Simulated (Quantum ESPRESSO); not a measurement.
# Bands by layer and vacuum level of monolayer T-NbTe2, part 7 of 7

Aim: the bands that angle-resolved photoemission would see on monolayer T-NbTe2, and the vacuum level. The plain 1×1 cell leaves out the charge-density wave that the real sheet forms. Spin–orbit coupling is left out of the bands unless a step names it.

Quantum ESPRESSO 7.5; DFT, PBEsol, plane waves, ultrasoft GBRV pseudopotentials, scalar-relativistic (the session's first sound run).

So far, work function, upper face (eV): step 5 (planar potential and vacuum level) 4.70; step 8 (LDA ultrasoft GBRV, potentials gbrv-LDA-1.5) 4.89.

### Step 10. Another try: self-consistent run

In this try the input is made faulty on purpose, to show what that does.

This step: DFT, PBEsol, plane waves, ultrasoft GBRV pseudopotentials, scalar-relativistic; changed: mixing_beta = 1.5 (Quantum ESPRESSO 7.5).

Input file scf.in:

```
&control
  calculation = 'scf'
  prefix = 'pes'
  outdir = './tmp'
  pseudo_dir = './pp'
  tprnfor = .true.
/
&system
  ibrav = 0
  nat = 3
  ntyp = 2
  ecutwfc = 40.0
  ecutrho = 200.0
  occupations = 'smearing'
  nbnd = 21
  smearing = 'fd'
  degauss = 0.00367
/
&electrons
  conv_thr = 1.8e-08
  mixing_beta = 1.5
  electron_maxstep = 100
  mixing_mode = 'plain'
  mixing_ndim = 1
/
ATOMIC_SPECIES
Te 127.6000 te_pbesol_v1.uspp.F.UPF
Nb 92.9064 nb_pbesol_v1.uspp.F.UPF
CELL_PARAMETERS angstrom
 3.720463970 0.000000000 0.000000000
 -1.860231990 3.222014810 0.000000000
 0.000000000 0.000000000 18.636577900
ATOMIC_POSITIONS crystal
Te 0.333333330 0.666666670 0.596074020
Nb 0.000000000 0.000000000 0.500000000
Te 0.666666670 0.333333330 0.403925980
K_POINTS automatic
12 12 1 0 0 0
```

The run is started by

```console
OMP_NUM_THREADS=1 mpirun -n 4 pw.x -nk 4 -in scf.in > scf.out
```

The program printed:

```text
[banner, memory and clock lines left out]
Program PWSCF v.7.5 starts

          URL

     Message from routine setup:
     using ibrav=0 with symmetry is DISCOURAGED, use correct ibrav instead

     G-vector sticks info

     bravais-lattice index     =            0
     lattice parameter (alat)  =       7.0307  a.u.
     unit-cell volume          =    1507.6044 (a.u.)^3
     number of atoms/cell      =            3
     number of atomic types    =            2
     number of electrons       =        25.00
     number of Kohn-Sham states=           21
     kinetic-energy cutoff     =      40.0000  Ry
     charge density cutoff     =     200.0000  Ry
     scf convergence threshold =      1.8E-08
     mixing beta               =       1.5000
     number of iterations used =            1  plain     mixing
     Exchange-correlation= SLA  PW   PSX  PSC
                           (   1   4  10   8   0   0   0)

     celldm(1)=   7.030658  celldm(2)=   0.000000  celldm(3)=   0.000000
     celldm(4)=   0.000000  celldm(5)=   0.000000  celldm(6)=   0.000000

     crystal axes: (cart. coord. in units of alat)
               a(1) = (   1.000000   0.000000   0.000000 )
               a(2) = (  -0.500000   0.866025   0.000000 )
               a(3) = (   0.000000   0.000000   5.009208 )

     reciprocal axes: (cart. coord. in units 2 pi/alat)
               b(1) = (  1.000000  0.577351 -0.000000 )
               b(2) = (  0.000000  1.154701  0.000000 )
               b(3) = (  0.000000 -0.000000  0.199632 )

     PseudoPot. # 1 for Te read from file:
     ./pp/te_pbesol_v1.uspp.F.UPF
     Pseudo is Ultrasoft + core correction, Zval =  6.0
     Generated by new atomic code, or converted to UPF format
     Using radial grid of  891 points,  5 beta functions with:
                l(1) =   0
                l(2) =   0
                l(3) =   1
[...]
Q(r) pseudized with  6 coefficients,  rinner =    1.800   1.800   1.800
                                                       1.800   1.800

     PseudoPot. # 2 for Nb read from file:
     ./pp/nb_pbesol_v1.uspp.F.UPF
     Pseudo is Ultrasoft + core correction, Zval = 13.0
     Generated by new atomic code, or converted to UPF format
     Using radial grid of  887 points,  6 beta functions with:
[...]
l(5) =   2
                l(6) =   2
     Q(r) pseudized with  6 coefficients,  rinner =    1.000   1.000   1.000
                                                       1.000   1.000

     atomic species   valence    mass     pseudopotential
     Te                6.00   127.60000     Te( 1.00)
     Nb               13.00    92.90640     Nb( 1.00)

     12 Sym. Ops., with inversion, found

   Cartesian axes

     site n.     atom                  positions (alat units)
         1        Te     tau(   1) = (  -0.0000000   0.5773500   2.9858588  )
         2        Nb     tau(   2) = (   0.0000000   0.0000000   2.5046040  )
         3        Te     tau(   3) = (   0.5000000   0.2886750   2.0233493  )

     number of k points=    19  Fermi-Dirac smearing, width (Ry)=  0.0037
                       cart. coord. in units 2pi/alat
        k(    1) = (   0.0000000   0.0000000   0.0000000), wk =   0.0138889
        k(    2) = (   0.0000000   0.0962251   0.0000000), wk =   0.0833333
        k(    3) = (   0.0000000   0.1924502   0.0000000), wk =   0.0833333
[...]
k(   18) = (   0.2500000   0.5292380   0.0000000), wk =   0.1666667
        k(   19) = (   0.3333333   0.5773505   0.0000000), wk =   0.0277778

     Dense  grid:    72027 G-vectors     FFT dimensions: (  32,  32, 160)

     Smooth grid:    51531 G-vectors     FFT dimensions: (  30,  30, 144)

     Initial potential from superposition of free atoms

     starting charge      24.9971, renormalised to      25.0000

     negative rho (up, down):  2.112E-03 0.000E+00
     Starting wfcs are   21 randomized atomic wfcs

     per-process dynamical memory:    57.6 Mb

     Self-consistent Calculation

     iteration #  1     ecut=    40.00 Ry     beta= 1.50
     Davidson diagonalization with overlap
     ethr =  1.00E-02,  avg # of iterations =  7.8

     Threshold (ethr) on eigenvalues was too large:
     Diagonalizing with lowered threshold

     Davidson diagonalization with overlap
     ethr =  9.33E-04,  avg # of iterations =  1.1

     negative rho (up, down):  2.326E-03 0.000E+00

     total energy              =    -170.79231040 Ry
     estimated scf accuracy    <       0.24310534 Ry

     iteration #  2     ecut=    40.00 Ry     beta= 1.50
     Davidson diagonalization with overlap
     ethr =  9.72E-04,  avg # of iterations =  3.9

     negative rho (up, down):  7.572E-03 0.000E+00

     total energy              =    -168.71208783 Ry
     estimated scf accuracy    <      17.96086327 Ry

     iteration #  3     ecut=    40.00 Ry     beta= 1.50
[...]
total energy              =    -170.57826014 Ry
     estimated scf accuracy    <       1.27316624 Ry

[...]
c_bands:  3 eigenvalues not converged
[...]
c_bands:  5 eigenvalues not converged
     c_bands:  4 eigenvalues not converged
[...]
ethr =  9.72E-04,  avg # of iterations = 48.8

     negative rho (up, down):  9.577E+00 0.000E+00

     total energy              =    -297.53972845 Ry
     estimated scf accuracy    <     681.02740976 Ry

     iteration # 26     ecut=    40.00 Ry     beta= 1.50
     Davidson diagonalization with overlap
     ethr =  9.72E-04,  avg # of iterations = 31.6

     negative rho (up, down):  5.778E+00 0.000E+00

     total energy              =     -87.74357897 Ry
     estimated scf accuracy    <     995.75346427 Ry

     iteration # 27     ecut=    40.00 Ry     beta= 1.50
     Davidson diagonalization with overlap
[...]
c_bands:  3 eigenvalues not converged
     c_bands:  3 eigenvalues not converged
```

Run time: 1.8 min. Hardware: 4 MPI ranks of Intel Xeon 6975P-C (Granite Rapids), shared host.

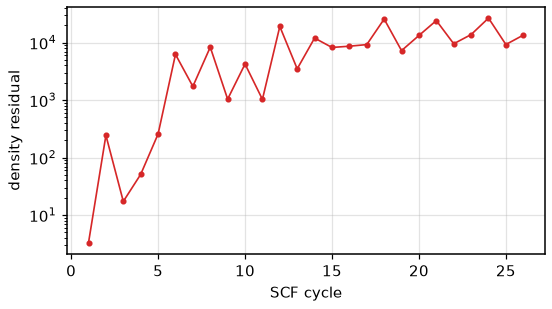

Residual by cycle in this run.

The run was cut off at its time limit.

After 26 cycles the residual stands at 13500.

The fault put into the input: mixing far too strong (mixing_beta = 1.5).

### Step 11. Summary of results

```
work function : 4.70 eV
```

In words: The Fermi level of monolayer T-NbTe2 lies 4.70 eV below the vacuum. The structure comes from a computed Materials Project entry, not from a measurement. This material forms a charge-density wave below an ordering temperature, which the 1×1 cell can't hold. The in-plane lattice is the parent's, not this functional's own. Small or evenly spaced maxima in the DOS and spectra can be ripples of the k-mesh. Spin–orbit coupling is left out, which matters for the heavy atoms here.

[Logs are printed without paths, hosts, clocks, repeated set-up lines and the standing remarks that a program may print on its own settings, such as how far it seeks lower states.]

[Hosts, paths, dates, database ids (printed as entryN), source tags and the programs' standing remarks are cut or masked in the printed files.]

[Maps of the electrostatic potential energy from the unnamed code leave out the sawtooth potential of an applied field or a dipole correction, so their vacuum need not be flat; work functions include it.]
